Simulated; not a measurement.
# Charge states of Br_i in LiBr

A Br interstitial, placed in a void with 8 neighbours (Br_i) in LiBr (Fm3̄m), in a supercell of 54 atoms, by PBE. Formation energies are given under Li-rich conditions. The solid line is the lowest formation energy, dotted lines continue each charge state, and the slope is the charge.

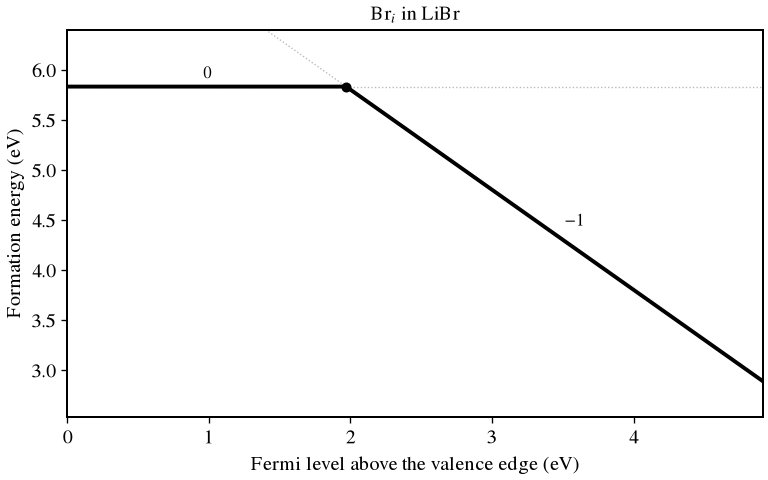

From the valence edge to the conduction edge the lowest charge state goes 0 → −1. The transition level is ε(0/−1) = 1.97 eV above the valence edge.

Charge states from 0 to −1 were run. Only this site was run; in some charge states another one may be lower. The gap of 4.91 eV is that of PBE, which is as a rule too small; with a hybrid functional levels can move by an eV or more too. Compounds other than the host aren't considered in these limits.

Values given without a source come from calculations.

Wall times in the study that this comes from, which may hold more runs than are used here, all on 4 threads of Arm Neoverse V2, shared host:

| run | level | formula | atoms | charge | k-mesh | cutoff | runs | wall time |
| --- | --- | --- | --- | --- | --- | --- | --- | --- |
| relaxation of atoms | PBE | Li27Br28 | 55 | -1 | 1×1×1 | 420 eV | 1 | 23 s |
| relaxation of atoms | PBE, spin-polarised | Li27Br28 | 55 | 0 | 1×1×1 | 420 eV | 1 | 92 s |
| SCF | PBE | LiBr | 54 | 0 | 1×1×1 | 420 eV | 1 | 6.2 s |
| SCF and bands | PBE | LiBr | 2 | 0 | 9×9×9 | 420 eV | 2 | 0.56 s each |
| SCF, from a saved state | PBE | Li27Br28 | 55 | -1 | 2×2×2 | 420 eV | 1 | 50 s |
| SCF, from a saved state | PBE, spin-polarised | Li27Br28 | 55 | 0 | 2×2×2 | 420 eV | 1 | 1.7 min |
| SCF and fields at the nuclei, from a saved state | PBE, spin-polarised | Li27Br28 | 55 | 0 | 2×2×2 | 420 eV | 1 | 2 min |
| SCF | PBE | LiBr | 54 | 0 | 2×2×2 | 420 eV | 1 | 11 s |
| place-levels (post-processing) | PBE | Li27Br28 | 55 | 0 | – | – | 1 | 0.2 s |

Each time is that of one step. Some steps read the files of earlier runs, which need not all be listed here.
